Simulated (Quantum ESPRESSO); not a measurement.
# Zr: workfunction calculation (part 1 of 2)

- system: Zr (slab, 5 atoms in the cell)
- method: Kohn-Sham DFT of a periodic cell, PBE, PseudoDojo 0.4.1 SR PBE standard, no spin polarisation (Quantum ESPRESSO 7.5)

The structure derives from an entry of the Crystallography Open Database.

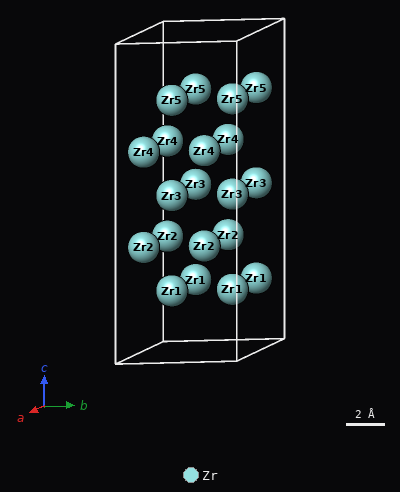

Fig. 1: The structure as given in the input (spheres-only view of the 2 × 2 repeat of the cell, with the vacuum cut short, seen slightly off an axis; atoms are numbered from 1 in the order of the input). An atom can appear more than once, as a periodic image.

Summary

```csv
quantity,value
outcome,converged
electrons treated,60
free energy,−6885.3995 eV
"work function, top face",4.26 eV
"work function, bottom face",4.26 eV
Fermi energy,5.224 eV
gap on the k-point mesh,none (metallic)
work function (upper face),4.26 eV
largest force (length of the vector),0.617 eV/Å
hardware,"2 threads of Arm Neoverse V2, 24 GiB of memory available, shared host"
wall time,92 s (CPU time 3 min)
peak memory,0.46 GiB
```

Notes

Notes on the run: negative rho. Points of doubt noted for this run: coarse mesh.

Input
```
&CONTROL
  calculation = 'scf'
  prefix = 'pwscf'
  outdir = './tmp'
  pseudo_dir = './pseudo'
  tprnfor = .true.
  disk_io = 'low'
/
&SYSTEM
  ibrav = 0
  celldm(1) = 8
  nat = 5
  ntyp = 1
  ecutwfc = 66
  nbnd = 40
  occupations = 'smearing'
  smearing = 'fd'
  degauss = 0.00367493
/
&ELECTRONS
  conv_thr = 5d-09
  electron_maxstep = 150
  mixing_beta = 0.3
  mixing_mode = 'local-TF'
/
ATOMIC_SPECIES
Zr    91.2240 Zr.upf
CELL_PARAMETERS alat
  0.7634489344666   0.0000000000000   0.0000000000000
 -0.3817244672538   0.6611661717384   0.0000000000000
  0.0000000000000   0.0000000000000   5.9748415745355
ATOMIC_POSITIONS crystal
Zr     0.3333333333    0.6666666666    0.2965130070
Zr     0.6666666667    0.3333333334    0.3982565035
Zr     0.3333333333    0.6666666666    0.5000000000
Zr     0.6666666667    0.3333333334    0.6017434965
Zr     0.3333333333    0.6666666666    0.7034869930
K_POINTS automatic
6 6 1 0 0 0
```

File pp_density.in
```
&INPUTPP
  prefix = 'pwscf'
  outdir = './tmp'
  filplot = 'density.dat'
  plot_num = 0
/
&PLOT
  nfile = 1
  filepp(1) = 'density.dat'
  iflag = 3
  output_format = 6
  fileout = 'density.cube'
/
```

File pp_potential.in
```
&INPUTPP
  prefix = 'pwscf'
  outdir = './tmp'
  filplot = 'potential.dat'
  plot_num = 11
/
&PLOT
  nfile = 1
  filepp(1) = 'potential.dat'
  iflag = 3
  output_format = 6
  fileout = 'potential.cube'
/
```

File pp_elf.in
```
&INPUTPP
  prefix = 'pwscf'
  outdir = './tmp'
  filplot = 'elf.dat'
  plot_num = 8
/
&PLOT
  nfile = 1
  filepp(1) = 'elf.dat'
  iflag = 3
  output_format = 6
  fileout = 'elf.cube'
/
```

Run as:
```bash
OMP_NUM_THREADS=1 mpirun -n 2 pw.x -nk 2 -in pw.in > pw.out
OMP_NUM_THREADS=1 mpirun -n 1 pp.x -in pp_density.in > pp_density.out
OMP_NUM_THREADS=1 mpirun -n 1 pp.x -in pp_potential.in > pp_potential.out
OMP_NUM_THREADS=1 mpirun -n 1 pp.x -in pp_elf.in > pp_elf.out
```

What the program printed
```
This program is part of the open-source Quantum ESPRESSO suite
     for quantum simulation of materials; please cite
         "P. Giannozzi et al., J. Phys.:Condens. Matter 21 395502 (2009);
         "P. Giannozzi et al., J. Phys.:Condens. Matter 29 465901 (2017);
         "P. Giannozzi et al., J. Chem. Phys. 152 154105 (2020);
          URL
     in publications or presentations arising from this work. More details at

     Message from routine setup:
     using ibrav=0 with symmetry is DISCOURAGED, use correct ibrav instead

     K-points division:     npool     =       2
     Subspace diagonalization in iterative solution of the eigenvalue problem:
     a serial algorithm will be used

     G-vector sticks info
     --------------------
     sticks:   dense  smooth     PW     G-vecs:    dense   smooth      PW
     Sum         673     673    199               111907   111907   17937

     Using Slab Decomposition

     bravais-lattice index     =            0
     lattice parameter (alat)  =       8.0000  a.u.
     unit-cell volume          =    1544.1411 (a.u.)^3
     number of atoms/cell      =            5
     number of atomic types    =            1
     number of electrons       =        60.00
     number of Kohn-Sham states=           40
     kinetic-energy cutoff     =      66.0000  Ry
     charge density cutoff     =     264.0000  Ry
     scf convergence threshold =      5.0E-09
     mixing beta               =       0.3000
     number of iterations used =            8  local-TF  mixing
     Exchange-correlation= PBE
                           (   1   4   3   4   0   0   0)

     celldm(1)=   8.000000  celldm(2)=   0.000000  celldm(3)=   0.000000
     celldm(4)=   0.000000  celldm(5)=   0.000000  celldm(6)=   0.000000

     crystal axes: (cart. coord. in units of alat)
               a(1) = (   0.763449   0.000000   0.000000 )
               a(2) = (  -0.381724   0.661166   0.000000 )
               a(3) = (   0.000000   0.000000   5.974842 )

     reciprocal axes: (cart. coord. in units 2 pi/alat)
               b(1) = (  1.309845  0.756240 -0.000000 )
               b(2) = (  0.000000  1.512479  0.000000 )
               b(3) = (  0.000000 -0.000000  0.167368 )

     PseudoPot. # 1 for Zr read from file:
     Zr.upf
     Pseudo is Norm-conserving + core correction, Zval = 12.0
     Generated using ONCVPSP code by D. R. Hamann
     Using radial grid of 1622 points,  6 beta functions with:
                l(1) =   0
                l(2) =   0
                l(3) =   1
                l(4) =   1
                l(5) =   2
                l(6) =   2

     atomic species   valence    mass     pseudopotential
     Zr               12.00    91.22400     Zr( 1.00)

     12 Sym. Ops. (no inversion) found

   Cartesian axes

     site n.     atom                  positions (alat units)
         1        Zr     tau(   1) = (  -0.0000000   0.4407774   1.7716182  )
         2        Zr     tau(   2) = (   0.3817245   0.2203887   2.3795195  )
         3        Zr     tau(   3) = (  -0.0000000   0.4407774   2.9874208  )
         4        Zr     tau(   4) = (   0.3817245   0.2203887   3.5953221  )
         5        Zr     tau(   5) = (  -0.0000000   0.4407774   4.2032233  )

     number of k points=     7  Fermi-Dirac smearing, width (Ry)=  0.0037
                       cart. coord. in units 2pi/alat
        k(    1) = (   0.0000000   0.0000000   0.0000000), wk =   0.0555556
        k(    2) = (   0.0000000   0.2520798   0.0000000), wk =   0.3333333
        k(    3) = (   0.0000000   0.5041597   0.0000000), wk =   0.3333333
        k(    4) = (   0.0000000  -0.7562395   0.0000000), wk =   0.1666667
        k(    5) = (   0.2183076   0.3781198   0.0000000), wk =   0.3333333
        k(    6) = (   0.2183076   0.6301996   0.0000000), wk =   0.6666667
        k(    7) = (   0.4366151   0.7562395   0.0000000), wk =   0.1111111

     Dense  grid:   111907 G-vectors     FFT dimensions: (  32,  32, 250)

     Initial potential from superposition of free atoms

     starting charge      59.9882, renormalised to      60.0000

     negative rho (up, down):  3.049E-05 0.000E+00
     Starting wfcs are   50 randomized atomic wfcs

     Self-consistent Calculation

     iteration #  1     ecut=    66.00 Ry     beta= 0.30
     Davidson diagonalization with overlap
     ethr =  1.00E-02,  avg # of iterations =  2.7

     total energy              =    -506.13653751 Ry
     estimated scf accuracy    <       5.02203553 Ry

     iteration #  2     ecut=    66.00 Ry     beta= 0.30
     Davidson diagonalization with overlap
     ethr =  8.37E-03,  avg # of iterations =  1.0

     total energy              =    -506.03480256 Ry
     estimated scf accuracy    <       2.03261046 Ry

     iteration #  3     ecut=    66.00 Ry     beta= 0.30
     Davidson diagonalization with overlap
     ethr =  3.39E-03,  avg # of iterations =  1.1

     total energy              =    -506.05779260 Ry
     estimated scf accuracy    <       0.24565944 Ry

     iteration #  4     ecut=    66.00 Ry     beta= 0.30
     Davidson diagonalization with overlap
     ethr =  4.09E-04,  avg # of iterations =  2.4

     total energy              =    -506.04362163 Ry
     estimated scf accuracy    <       1.13257476 Ry

     iteration #  5     ecut=    66.00 Ry     beta= 0.30
     Davidson diagonalization with overlap
     ethr =  4.09E-04,  avg # of iterations =  3.1

     total energy              =    -506.07043672 Ry
     estimated scf accuracy    <       0.01785703 Ry

     iteration #  6     ecut=    66.00 Ry     beta= 0.30
     Davidson diagonalization with overlap
     ethr =  2.98E-05,  avg # of iterations =  7.7

     total energy              =    -506.07582256 Ry
     estimated scf accuracy    <       0.55909413 Ry

     iteration #  7     ecut=    66.00 Ry     beta= 0.30
     Davidson diagonalization with overlap
     ethr =  2.98E-05,  avg # of iterations =  1.4

     total energy              =    -506.07755572 Ry
     estimated scf accuracy    <       0.26220695 Ry

     iteration #  8     ecut=    66.00 Ry     beta= 0.30
     Davidson diagonalization with overlap
     ethr =  2.98E-05,  avg # of iterations =  1.0

     total energy              =    -506.07730402 Ry
     estimated scf accuracy    <       0.26420537 Ry

     iteration #  9     ecut=    66.00 Ry     beta= 0.30
     Davidson diagonalization with overlap
     ethr =  2.98E-05,  avg # of iterations =  1.0

     negative rho (up, down):  1.995E-03 0.000E+00

     total energy              =    -506.06357704 Ry
     estimated scf accuracy    <       0.26409394 Ry

     iteration # 10     ecut=    66.00 Ry     beta= 0.30
     Davidson diagonalization with overlap
     ethr =  2.98E-05,  avg # of iterations =  3.1

     negative rho (up, down):  8.926E-03 0.000E+00

     total energy              =    -506.06572614 Ry
     estimated scf accuracy    <       0.06366059 Ry

     iteration # 11     ecut=    66.00 Ry     beta= 0.30
     Davidson diagonalization with overlap
     ethr =  2.98E-05,  avg # of iterations =  5.6

     total energy              =    -506.06462843 Ry
     estimated scf accuracy    <       0.04081024 Ry

     iteration # 12     ecut=    66.00 Ry     beta= 0.30
     Davidson diagonalization with overlap
     ethr =  2.98E-05,  avg # of iterations =  2.1

     negative rho (up, down):  4.982E-05 0.000E+00

     total energy              =    -506.06680803 Ry
     estimated scf accuracy    <       0.00751271 Ry

     iteration # 13     ecut=    66.00 Ry     beta= 0.30
     Davidson diagonalization with overlap
     ethr =  1.25E-05,  avg # of iterations =  3.9

     negative rho (up, down):  3.703E-05 0.000E+00

     total energy              =    -506.07282875 Ry
     estimated scf accuracy    <       0.04397204 Ry

     iteration # 14     ecut=    66.00 Ry     beta= 0.30
     Davidson diagonalization with overlap
     ethr =  1.25E-05,  avg # of iterations =  2.0

     negative rho (up, down):  1.102E-06 0.000E+00

     total energy              =    -506.06769494 Ry
     estimated scf accuracy    <       0.09884367 Ry

     iteration # 15     ecut=    66.00 Ry     beta= 0.30
     Davidson diagonalization with overlap
     ethr =  1.25E-05,  avg # of iterations =  2.0

     negative rho (up, down):  4.132E-05 0.000E+00

     total energy              =    -506.06728477 Ry
     estimated scf accuracy    <       0.02299631 Ry

     iteration # 16     ecut=    66.00 Ry     beta= 0.30
     Davidson diagonalization with overlap
     ethr =  1.25E-05,  avg # of iterations =  1.9

     negative rho (up, down):  6.320E-04 0.000E+00

     total energy              =    -506.06711981 Ry
     estimated scf accuracy    <       0.00432034 Ry

     iteration # 17     ecut=    66.00 Ry     beta= 0.30
     Davidson diagonalization with overlap
     ethr =  7.20E-06,  avg # of iterations =  4.3

     negative rho (up, down):  1.967E-04 0.000E+00

     total energy              =    -506.06739836 Ry
     estimated scf accuracy    <       0.00038359 Ry

     iteration # 18     ecut=    66.00 Ry     beta= 0.30
     Davidson diagonalization with overlap
     ethr =  6.39E-07,  avg # of iterations =  6.6

     negative rho (up, down):  1.563E-04 0.000E+00

     total energy              =    -506.06750622 Ry
     estimated scf accuracy    <       0.00004984 Ry

     iteration # 19     ecut=    66.00 Ry     beta= 0.30
     Davidson diagonalization with overlap
     ethr =  8.31E-08,  avg # of iterations =  3.7

     negative rho (up, down):  3.652E-05 0.000E+00

     total energy              =    -506.06751839 Ry
     estimated scf accuracy    <       0.00001100 Ry

     iteration # 20     ecut=    66.00 Ry     beta= 0.30
     Davidson diagonalization with overlap
     ethr =  1.83E-08,  avg # of iterations =  3.0

     total energy              =    -506.06752819 Ry
     estimated scf accuracy    <       0.00000976 Ry

     iteration # 21     ecut=    66.00 Ry     beta= 0.30
     Davidson diagonalization with overlap
     ethr =  1.63E-08,  avg # of iterations =  2.4

     negative rho (up, down):  1.494E-04 0.000E+00

     total energy              =    -506.06753249 Ry
     estimated scf accuracy    <       0.00001029 Ry

     iteration # 22     ecut=    66.00 Ry     beta= 0.30
     Davidson diagonalization with overlap
     ethr =  1.63E-08,  avg # of iterations =  1.4

     negative rho (up, down):  5.706E-05 0.000E+00
```
